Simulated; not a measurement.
# Si: geometry relaxation

- system: Si (Ia-3, 8 atoms in the cell)
- method: DFT, r2SCAN, plane-wave PAW, default files, scalar-relativistic, no spin polarisation

The structure derives from an entry of the Crystallography Open Database. It belongs to a series of runs on one base structure; here: functional r2SCAN, ions relaxed at fixed cell. Figures and captions count atoms from 1; the log counts them from 0 in places.

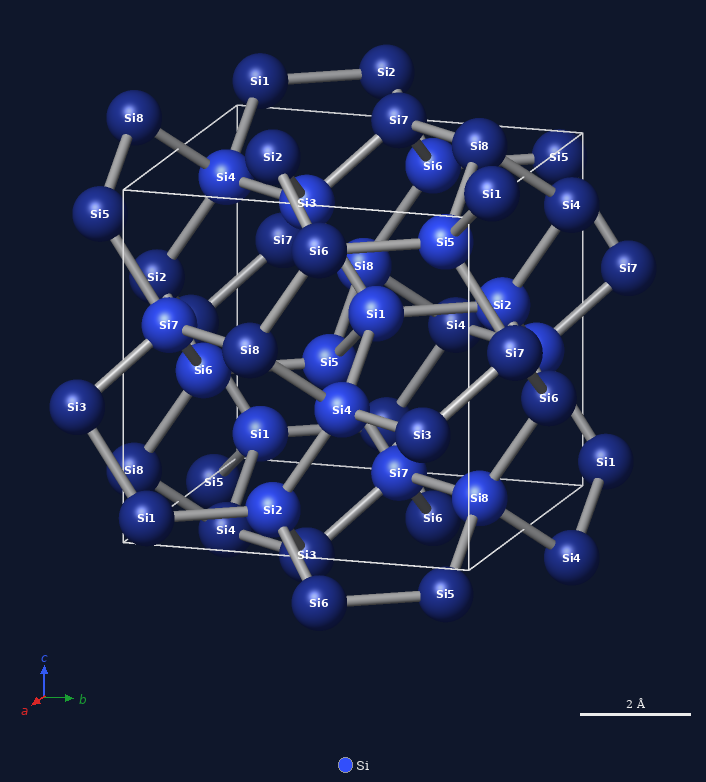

The starting structure (ball-and-stick view of the cell 2 times as large as that of the calculation, set on its symmetry axes, seen slightly off an axis; neighbours outside the cell are drawn fainter; atoms are numbered from 1 in the order of the input).

**Input**
```yaml
crystal:
  lattice:
    - [-3.318, 3.318, 3.318]
    - [3.318, -3.318, 3.318]
    - [3.318, 3.318, -3.318]
  atoms:
    - { symbol: Si, position: [0.2006, 0.2006, 0.2006] }
    - { symbol: Si, position: [0.5, 0.0, 0.2994] }
    - { symbol: Si, position: [0.2994, 0.5, 0.0] }
    - { symbol: Si, position: [0.0, 0.2994, 0.5] }
    - { symbol: Si, position: [0.7994, 0.7994, 0.7994] }
    - { symbol: Si, position: [0.5, 0.0, 0.7006] }
    - { symbol: Si, position: [0.7006, 0.5, 0.0] }
    - { symbol: Si, position: [0.0, 0.7006, 0.5] }
kpoints:
  mp_grid: { grid: [7, 7, 7] }
scf:
  occupations: { method: fermi_dirac, width: 0.05 }
hamiltonian:
  xc: r2scan
  pseudopotentials: { kind: paw }
output:
  forces: true
  stress: true
  populations: true
  efg: { contact_densities: true }
relax:
  f_tol: 0.02
  max_steps: 60
```

Run as:
```bash
dft run input.yaml --threads 1 --pin off --max-ram 3072MiB --backend cpu --events-out ev --progress --plain --runs-dir out
```

**What the program printed**
```
Warning: output.stress: scf.convergence.dr2_threshold = 1e-7 eV (the SCF's general default) is looser than the 8e-10 eV advised for a printed stress (1e-10 eV for each atom of the cell: 8). What an SCF threshold leaves in a stress goes as its square root, and in the free energy as the threshold itself, and one threshold admits the most on a small cell: of the crystals measured, under no hybrid functional and no lock of the moments, on runs that ended without the residual-converged pass, on stresses that held no estimate of that error, the worst erred by over 100 MPa in a component at 1e-7 eV an atom and by under 5 at 1e-10. Every solve of this run answers to scf.convergence.dr2_threshold, and the tensor of one is reported: a single SCF on the reported geometry and on this run's grids (its basis.xc_grid and basis.ecutrho_ratio typed), with scf.convergence.dr2_threshold at 8e-10 eV or tighter, prints it and tightens no other solve. Else set scf.convergence.dr2_threshold to 8e-10 eV or tighter. The threshold is an SCF's pass mark: one that does not reach it within its budget of iterations ends unconverged, or closes short of it on a stop that the run arms, and scf.convergence.dr2_threshold's page says what that costs each kind of run
Engine: dft, aarch64-unknown-linux-gnu
Pseudopotentials: kind: paw
Pseudopotential: Si, paw, valence charge 4, recommended cutoff 500 eV (meta_gga), Si.paw
Functional definition: r2SCAN
  parameter k0 = 0.174
  parameter k1 = 0.065
  parameter a1 = 4.9479
  exchange = r2scan_x(k0 = k0, k1 = k1, a1 = a1)
  correlation = r2scan_c
Crystal: 8 atoms, lattice volume = 146.113 Å³
Basis set: ecut = 500 eV, 3781 PW (Γ), exchange–correlation on 180×180×180 points (64 copies of the dense FFT grid, shifted against one another)
Bands: 24, of which v1, the nominal top of the filled ones, is band 16 counted from 1 (15 counted from 0)
Symmetry: 24 space group operations
Space group: Ia-3 (ITA 206), of the structure as read, at distance tolerance 5.3e-5 Å
k-points: 24 of 343
Non-local potential: Si, projectors of the file, l = 0: 2, l = 1: 2, l = 2: 2
PAW form: soft (Blöchl's): semilocal exchange-correlation on the pseudo side does not see the compensation charge
PAW frozen core: Si, regenerated for the run's functional (the file was generated under x = pbe(κ = 0.804, μ = 0.2195149727645171), c = pbe(β = 0.06672455060314922))
PAW one-centre angular grid: Si, 302 points (default); XC on 160 Gauss nodes
Initial density: superposition of atomic densities (neutral atoms: chi_scale 0, normalization atom), corrected by the library's trained network
Initial wavefunctions: pseudopotential atomic-orbital guess
Functional: x = r2scan, c = r2scan; τ floored in thin density (d = 2e-4 eV/Å³)
SCF iter   1: F=—  HF=-5110.957707 eV  |F-HF|=—  |Δ(HF+E_count)|=         —  Δρ=4.93e-3  dr2=3.24e-2  dr2_τ=5.02e-2  ethr=1.77e-3  ⟨swp⟩=7.5  Hψ=3516  notcnv=0  defer=1
preconditioner: auto → Kerker (q_TF=auto, 2.118 Å⁻¹)  [metal: Δε(μ)=0.076 eV  Ē_g=8.304 eV  σ=0.050 eV  W_gap=0.36  n_scr=18 (ndim 8)  ℏωp=17.4 eV  f_vac=0.000  D(μ)=0.39/eV (n_scr^D=0)]
SCF iter   2: F=—  HF=-5111.040591 eV  |F-HF|=—  |Δ(HF+E_count)|=   8.29e-2  Δρ=3.35e-3  dr2=1.47e-2  dr2_τ=4.15e-5  ethr=1.01e-4  ⟨swp⟩=2.0  Hψ=1300  notcnv=0  defer=40
SCF iter   3: F=—  HF=-5111.039755 eV  |F-HF|=—  |Δ(HF+E_count)|=   8.36e-4  Δρ=5.56e-4  dr2=3.37e-4  dr2_τ=9.76e-6  ethr=4.60e-5  ⟨swp⟩=2.7  Hψ=911  notcnv=0  defer=40
SCF iter   4: F=—  HF=-5111.040078 eV  |F-HF|=—  |Δ(HF+E_count)|=   3.23e-4  Δρ=1.88e-4  dr2=4.67e-5  dr2_τ=2.88e-7  ethr=1.05e-6  ⟨swp⟩=2.5  Hψ=955  notcnv=0  defer=40
iter 5 did not close the SCF: its close was put off for the readings that it lacked (scf_convergence_deferred on its scf_iter line)
SCF iter   5: F=-5111.040140 eV  HF=-5111.040138 eV  |F-HF|=1.58e-6  |Δ(HF+E_count)|=   6.00e-5  Δρ=3.99e-5  dr2=2.12e-6  dr2_τ=1.47e-8  ethr=1.46e-7  ⟨swp⟩=2.0  Hψ=918  notcnv=0  defer=40
SCF iter   6: F=-5111.040140 eV  HF=-5111.040140 eV  |F-HF|=1.13e-7  |Δ(HF+E_count)|=   1.88e-6  Δρ=9.75e-6  dr2=9.99e-8  dr2_τ=1.48e-9  ethr=6.62e-9  ⟨swp⟩=2.0  Hψ=1948  notcnv=0
SCF 1 converged in 6 iterations: F = -5111.040140 eV  dr2 = 9.99e-8
  greatest PAW one-centre occupation: 0.648 electrons in one spin orbital (limit 2), on the Si atom at site 7 (counted from 0), in its partial waves of l = 0
relax step   1: F+E_penalty+E_count = -5111.04014006 eV  Δ(F+E_penalty+E_count) = +0.000e0 eV  max|allowed force component| = 7.064e-2 eV/Å  Δτ_max = 0.0000 Å  (6 SCF iters, dr2 threshold 1.00e-5 eV, accepted)
Initial density: handed on by an earlier stage of this run
Initial wavefunctions: those handed on with the density
iter 1 solved again at ethr=8.12e-7 eV; its pass at ethr=3.10e-3 eV (dr2=2.60e-4 eV) is discarded
SCF iter   1: F=—  HF=-5111.042811 eV  |F-HF|=—  |Δ(HF+E_count)|=         —  Δρ=4.07e-4  dr2=2.93e-4  dr2_τ=2.64e-5  ethr=8.12e-7  ⟨swp⟩=2.9  Hψ=2082  notcnv=0  defer=40
preconditioner: auto → Resta (q_TF=auto, 2.118 Å⁻¹)  ε∞=5.4  [insulator: Δε(μ)=0.216 eV  Ē_g=8.283 eV  σ=0.050 eV  W_gap=0.54  n_scr=18 (ndim 8)  ℏωp=17.4 eV  f_vac=0.000  D(μ)=0.47/eV (n_scr^D=0)  ε∞_Penn≈5.4]
SCF iter   2: F=—  HF=-5111.042824 eV  |F-HF|=—  |Δ(HF+E_count)|=   1.30e-5  Δρ=2.20e-4  dr2=7.41e-5  dr2_τ=1.40e-7  ethr=8.12e-7  ⟨swp⟩=2.2  Hψ=903  notcnv=0  defer=40
SCF iter   3: F=—  HF=-5111.042839 eV  |F-HF|=—  |Δ(HF+E_count)|=   1.42e-5  Δρ=2.25e-5  dr2=5.49e-7  dr2_τ=7.51e-9  ethr=2.32e-7  ⟨swp⟩=3.0  Hψ=916  notcnv=0  defer=40
SCF iter   4: F=-5111.042839 eV  HF=-5111.042839 eV  |F-HF|=2.39e-8  |Δ(HF+E_count)|=   5.82e-7  Δρ=5.50e-6  dr2=3.76e-8  dr2_τ=3.33e-10  ethr=3.13e-10  ⟨swp⟩=4.4  Hψ=1857  notcnv=0
SCF 2 converged in 4 iterations: F = -5111.042839 eV  dr2 = 3.76e-8
  greatest PAW one-centre occupation: 0.648 electrons in one spin orbital (limit 2), on the Si atom at site 5 (counted from 0), in its partial waves of l = 0
relax step   2: F+E_penalty+E_count = -5111.04283916 eV  Δ(F+E_penalty+E_count) = -2.699e-3 eV  max|allowed force component| = 2.783e-2 eV/Å  Δτ_max = 0.0040 Å  (4 SCF iters, accepted)
SCF iter   1: F=—  HF=-5111.043325 eV  |F-HF|=—  |Δ(HF+E_count)|=         —  Δρ=2.67e-4  dr2=1.27e-4  dr2_τ=1.11e-5  ethr=3.95e-6  ⟨swp⟩=2.0  Hψ=1476  notcnv=0  defer=40
preconditioner: auto → Resta (q_TF=auto, 2.118 Å⁻¹)  ε∞=5.4  [insulator: Δε(μ)=0.197 eV  Ē_g=8.280 eV  σ=0.050 eV  W_gap=0.51  n_scr=18 (ndim 8)  ℏωp=17.4 eV  f_vac=0.000  D(μ)=0.48/eV (n_scr^D=0)  ε∞_Penn≈5.4]
SCF iter   2: F=—  HF=-5111.043333 eV  |F-HF|=—  |Δ(HF+E_count)|=   7.13e-6  Δρ=1.46e-4  dr2=3.26e-5  dr2_τ=5.94e-8  ethr=3.95e-7  ⟨swp⟩=1.9  Hψ=1061  notcnv=0  defer=40
SCF iter   3: F=—  HF=-5111.043354 eV  |F-HF|=—  |Δ(HF+E_count)|=   2.11e-5  Δρ=1.55e-5  dr2=2.71e-7  dr2_τ=3.61e-9  ethr=1.02e-7  ⟨swp⟩=2.9  Hψ=906  notcnv=0  defer=40
SCF iter   4: F=-5111.043354 eV  HF=-5111.043354 eV  |F-HF|=1.38e-8  |Δ(HF+E_count)|=   3.02e-7  Δρ=3.96e-6  dr2=1.99e-8  dr2_τ=1.78e-10  ethr=3.13e-10  ⟨swp⟩=4.0  Hψ=1831  notcnv=0
SCF 3 converged in 4 iterations: F = -5111.043354 eV  dr2 = 1.99e-8
relax step   3: F+E_penalty+E_count = -5111.04335395 eV  Δ(F+E_penalty+E_count) = -5.148e-4 eV  max|allowed force component| = 7.204e-4 eV/Å  Δτ_max = 0.0026 Å  (4 SCF iters, accepted)
NSCF: frozen V_eff on 24 k-points
the band table was solved once a step of the walk had ended and its energy, with any forces and stress, was formed, with the checks that follow a solve (3501 applications of the Hamiltonian). They found nothing against the state; the energy, forces and stress were not computed again (output.eigenvalues in the input reference)
iter 1 solved again at ethr=6.24e-11 eV; its pass at ethr=3.10e-3 eV (dr2=2.00e-8 eV) is discarded
SCF iter   1: F=—  HF=-5111.043354 eV  |F-HF|=—  |Δ(HF+E_count)|=         —  Δρ=3.96e-6  dr2=1.99e-8  dr2_τ=1.78e-10  ethr=6.24e-11  ⟨swp⟩=1.0  Hψ=2701  notcnv=0
preconditioner: auto → Resta (q_TF=auto, 2.118 Å⁻¹)  ε∞=5.4  [insulator: Δε(μ)=0.201 eV  Ē_g=8.281 eV  σ=0.050 eV  W_gap=0.52  n_scr=18 (ndim 8)  ℏωp=17.4 eV  f_vac=0.000  D(μ)=0.48/eV (n_scr^D=0)  ε∞_Penn≈5.4]
SCF iter   2: F=-5111.043354 eV  HF=-5111.043354 eV  |F-HF|=6.38e-9  |Δ(HF+E_count)|=   8.75e-9  Δρ=2.56e-6  dr2=8.44e-9  dr2_τ=4.30e-11  ethr=6.21e-11  ⟨swp⟩=3.0  Hψ=1441  notcnv=0
SCF 4 converged in 2 iterations: F = -5111.043354 eV  dr2 = 8.44e-9
```

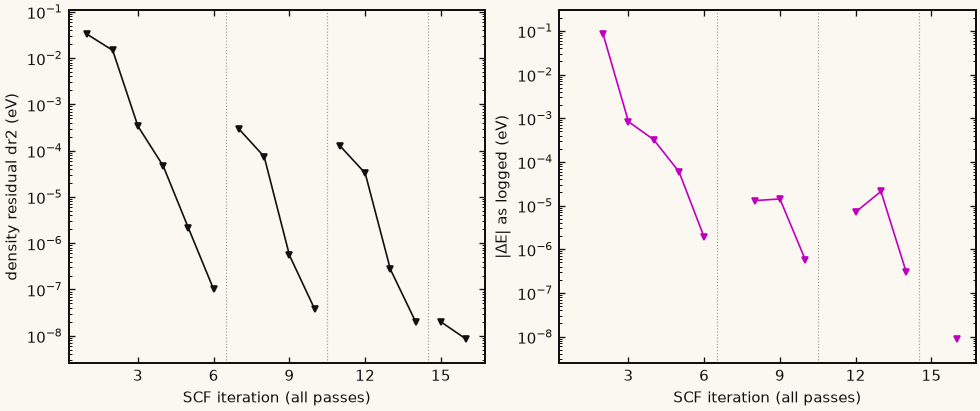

Convergence of the self-consistent field: density residual dr2 and size of the energy change against the SCF iteration. Dotted lines part the SCF passes that the log prints in full.

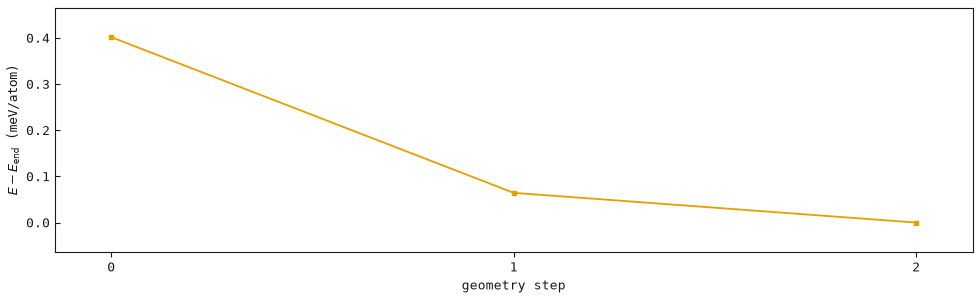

Progress of the relaxation, step by step (the first geometry is step 0 here and step 1 in the log). The largest moves, 0.007 Å, are those of 8 atoms (Si1, Si2, Si3, Si4 and others). The cell stays as it was. Distances before and after: Si1–Si5 2.306 → 2.319 Å. The space group stays Ia-3 (No. 206). The energy falls by 0.4 meV per atom in 2 geometry steps. Largest force component: 0.071 eV/Å at the start, 0.00072 eV/Å at the end. (Atoms are counted from 1 in the order of the input.)

```
NSCF: frozen V_eff on 24 k-points
the band table was solved once a step of the walk had ended and its energy, with any forces and stress, was formed, with the checks that follow a solve (2811 applications of the Hamiltonian). They found nothing against the state; the energy, forces and stress were not computed again (output.eigenvalues in the input reference)
SCF converged after 2 iterations
Free energy (F): -5111.043354 eV
Harris-Foulkes:  -5111.043354 eV  (|F-HF|=6.38e-9)
Internal energy: -5111.039636 eV  (E = F + TS)
E sigma→0 (E₀):  -5111.041495 eV
Entropy (-TS):   -0.003718 eV (-0.465 meV/atom)
Fermi energy:    7.568181 eV
--- Per-component energies (eV) ---
  E_band       = 60.199819
  E_kinetic    = 324.391271
  E_local      = -138.109459  (includes V_loc(G=0)·N_el)
  E_nonlocal   = 199.383822
  E_hartree    = 38.598797
  E_xc         = -412.715466
  E_vxc        = -398.772457  (∫ρ·V_xc dr)
  E_paw        = -4155.462186  (= ΣΔE_a)
  E_vpaw       = -19.369283  (= ΣTr[D̂ρ^β])
  E_aug_tail   = 0.000037  (compensation charges beyond the density's cutoff)
  E_vtau       = 15.477780  (kinetic-family band-sum trace: ∫τ·v_τ [+ j·A + Jᵃ·Aᵃ] dr)
  E_ewald      = -966.514989
  E_core_change = -0.611464  (= ΣΔE_core)
  E_smearing   = -0.003718  (= −TS)
  E_closure    = -0.000000  (closes the sum)
  Σ components = -5111.043354   (vs F -5111.043354, Δ=0.00e0)
--- Forces (eV/Å), atoms counted from 1 ---
  atom   1  Si     0.00072482     0.00072482     0.00072482
  atom   2  Si    -0.00072482    -0.00072482     0.00072482
  atom   3  Si     0.00072482    -0.00072482    -0.00072482
  atom   4  Si    -0.00072482     0.00072482    -0.00072482
  atom   5  Si    -0.00072482    -0.00072482    -0.00072482
  atom   6  Si     0.00072482     0.00072482    -0.00072482
  atom   7  Si    -0.00072482     0.00072482     0.00072482
  atom   8  Si     0.00072482    -0.00072482     0.00072482
  max |Σ_I F_I| component: 6.59e-17 eV/Å
--- Stress (GPa, compression-positive) ---
        0.457893       0.000000      -0.000000
        0.000000       0.457893       0.000000
        0.000000      -0.000000       0.457893
  P = ⅓ Tr σ = 0.4579 GPa (4.579 kbar)
--- PAW observables at the nuclei: V_zz in 10²¹ V/m², potentials from the cell's mean, atoms counted from 1 ---
  atom   1  Si V_zz =    -1.342156   η = 0.0000   by run symmetry: allowed
            electrostatic potential = -1358.959219 V   contact ρ = 12789.848318 e/Å³
  atom   2  Si V_zz =    -1.342156   η = 0.0000   by run symmetry: allowed
            electrostatic potential = -1358.959219 V   contact ρ = 12789.848318 e/Å³
  atom   3  Si V_zz =    -1.342156   η = 0.0000   by run symmetry: allowed
            electrostatic potential = -1358.959219 V   contact ρ = 12789.848318 e/Å³
  atom   4  Si V_zz =    -1.342156   η = 0.0000   by run symmetry: allowed
            electrostatic potential = -1358.959219 V   contact ρ = 12789.848318 e/Å³
  atom   5  Si V_zz =    -1.342156   η = 0.0000   by run symmetry: allowed
            electrostatic potential = -1358.959219 V   contact ρ = 12789.848318 e/Å³
  atom   6  Si V_zz =    -1.342156   η = 0.0000   by run symmetry: allowed
            electrostatic potential = -1358.959219 V   contact ρ = 12789.848318 e/Å³
  atom   7  Si V_zz =    -1.342156   η = 0.0000   by run symmetry: allowed
            electrostatic potential = -1358.959219 V   contact ρ = 12789.848318 e/Å³
  atom   8  Si V_zz =    -1.342156   η = 0.0000   by run symmetry: allowed
            electrostatic potential = -1358.959219 V   contact ρ = 12789.848318 e/Å³
--- Band table (eV; the first three rows and the last of 24) ---
  k-point 0: bands = ["-5.7842", "-1.1863", "-0.8631", "-0.8631", "-0.8631", "0.8133", "0.8133", "0.8133", "2.3348", "2.3348", "3.3144", "3.3144", "3.3144", "5.9932", "5.9932", "6.5963", "9.4303", "9.4303", "9.4303", "11.5130", "11.5130", "11.5130", "13.3243", "13.3243"]
  k-point 1: bands = ["-5.6528", "-1.6653", "-1.3111", "-1.1505", "-0.5850", "0.6198", "1.0410", "1.3050", "2.1998", "2.5903", "3.6746", "3.7774", "4.0053", "5.4350", "5.6547", "6.3793", "9.5226", "9.9297", "10.1398", "10.5797", "10.7567", "11.0643", "12.5965", "13.1708"]
  k-point 2: bands = ["-5.2613", "-2.6971", "-1.7097", "-1.5700", "-0.3423", "0.2697", "1.4676", "2.2335", "2.2483", "3.3403", "4.1456", "4.5885", "4.7038", "4.9566", "5.3374", "6.4156", "8.8274", "9.0233", "9.6901", "10.5078", "10.9508", "11.0344", "11.2401", "12.1570"]
  k-point 23: bands = ["-3.6138", "-3.2046", "-3.1999", "-1.6674", "-1.6636", "-1.2754", "1.7677", "3.3909", "3.4588", "4.0887", "4.5917", "5.0825", "5.0902", "7.0917", "7.4963", "7.5458", "7.5603", "9.7116", "9.7207", "10.4095", "10.7818", "11.2114", "11.3065", "11.3793"]
--- Relaxed structure (3 steps of the walk, 3 accepted, 0 SCFs on fresh bases) ---
  F+E_penalty+E_count = -5111.04335395 eV   max|allowed force component| = 7.204e-4 eV/Å
  atoms:
    - { symbol: Si, position: [0.20174469836867906, 0.20174469836867906, 0.20174469836867906] }
    - { symbol: Si, position: [0.5, 0.0, 0.29825530163132097] }
    - { symbol: Si, position: [0.29825530163132097, 0.5, 0.0] }
    - { symbol: Si, position: [0.0, 0.29825530163132097, 0.5] }
    - { symbol: Si, position: [0.798255301631321, 0.798255301631321, 0.798255301631321] }
    - { symbol: Si, position: [0.5, 0.0, 0.701744698368679] }
    - { symbol: Si, position: [0.701744698368679, 0.5, 0.0] }
    - { symbol: Si, position: [0.0, 0.701744698368679, 0.5] }
--- Löwdin populations: 8 sites ---
  site symbol       q [e]
     0     Si      3.9576
     1     Si      3.9576
     2     Si      3.9576
     3     Si      3.9576
     4     Si      3.9576
     5     Si      3.9576
     6     Si      3.9576
     7     Si      3.9576
  spilling = 0.010588 (of n_electrons = 32.000000)
```

**File populations.tsv**
```
# site	symbol	l	j	q
# orbitals = lowdin
# n_electrons = 32.000000
# spilling = 0.010588
0	Si	0_3S	-	1.199572
0	Si	1_3P	-	2.758076
1	Si	0_3S	-	1.199572
1	Si	1_3P	-	2.758076
2	Si	0_3S	-	1.199572
2	Si	1_3P	-	2.758076
3	Si	0_3S	-	1.199572
3	Si	1_3P	-	2.758076
4	Si	0_3S	-	1.199572
4	Si	1_3P	-	2.758076
5	Si	0_3S	-	1.199572
5	Si	1_3P	-	2.758076
6	Si	0_3S	-	1.199572
6	Si	1_3P	-	2.758076
7	Si	0_3S	-	1.199572
7	Si	1_3P	-	2.758076
```

**Trajectory as extended XYZ (Å, eV, eV/Å), 3 frames, from step=1 to step=3**
```
8
Lattice="-3.3180 3.3180 3.3180 3.3180 -3.3180 3.3180 3.3180 3.3180 -3.3180" Properties=species:S:1:pos:R:3:forces:R:3 step=1 energy=-5111.04014
Si    0.6656    0.6656    0.6656    0.0706   0.0706   0.0706
Si   -0.6656    2.6524    0.6656   -0.0706  -0.0706   0.0706
Si    0.6656   -0.6656    2.6524    0.0706  -0.0706  -0.0706
Si    2.6524    0.6656   -0.6656   -0.0706   0.0706  -0.0706
Si    2.6524    2.6524    2.6524   -0.0706  -0.0706  -0.0706
Si    0.6656    3.9836   -0.6656    0.0706   0.0706  -0.0706
Si   -0.6656    0.6656    3.9836   -0.0706   0.0706   0.0706
Si    3.9836   -0.6656    0.6656    0.0706  -0.0706   0.0706
8
Lattice="-3.3180 3.3180 3.3180 3.3180 -3.3180 3.3180 3.3180 3.3180 -3.3180" Properties=species:S:1:pos:R:3:forces:R:3 step=2 energy=-5111.04284
Si    0.6679    0.6679    0.6679    0.0278   0.0278   0.0278
Si   -0.6679    2.6501    0.6679   -0.0278  -0.0278   0.0278
Si    0.6679   -0.6679    2.6501    0.0278  -0.0278  -0.0278
Si    2.6501    0.6679   -0.6679   -0.0278   0.0278  -0.0278
Si    2.6501    2.6501    2.6501   -0.0278  -0.0278  -0.0278
Si    0.6679    3.9859   -0.6679    0.0278   0.0278  -0.0278
Si   -0.6679    0.6679    3.9859   -0.0278   0.0278   0.0278
Si    3.9859   -0.6679    0.6679    0.0278  -0.0278   0.0278
8
Lattice="-3.3180 3.3180 3.3180 3.3180 -3.3180 3.3180 3.3180 3.3180 -3.3180" Properties=species:S:1:pos:R:3:forces:R:3 step=3 energy=-5111.04335
Si    0.6694    0.6694    0.6694    0.0007   0.0007   0.0007
Si   -0.6694    2.6486    0.6694   -0.0007  -0.0007   0.0007
Si    0.6694   -0.6694    2.6486    0.0007  -0.0007  -0.0007
Si    2.6486    0.6694   -0.6694   -0.0007   0.0007  -0.0007
Si    2.6486    2.6486    2.6486   -0.0007  -0.0007  -0.0007
Si    0.6694    3.9874   -0.6694    0.0007   0.0007  -0.0007
Si   -0.6694    0.6694    3.9874   -0.0007   0.0007   0.0007
Si    3.9874   -0.6694    0.6694    0.0007  -0.0007   0.0007
```

**Results in brief**

```tsv
quantity	value
outcome	converged
space group (tolerance 0.01 Å)	Ia-3 (206)
electrons treated	32
free energy	−5111.0434 eV
Fermi energy	7.568 eV
pressure	0.46 GPa
final volume	146.11 Å³
field gradient V_zz (10²¹ V/m²)	Si −1.34, Si −1.34, Si −1.34, Si −1.34, Si −1.34, Si −1.34, Si −1.34, Si −1.34
largest force (length of the vector) at the end	0.001 eV/Å
final cell	a = 5.747 Å, b = 5.747 Å, c = 5.747 Å, α = 109.47°, β = 109.47°, γ = 109.47°
hardware	1 thread of Arm Neoverse V1, 24 GiB of memory available, shared host
wall time	47 s
peak memory	0.83 GiB
```

**Remarks**

The program warns: the SCF threshold is looser than advised for the printed stress.
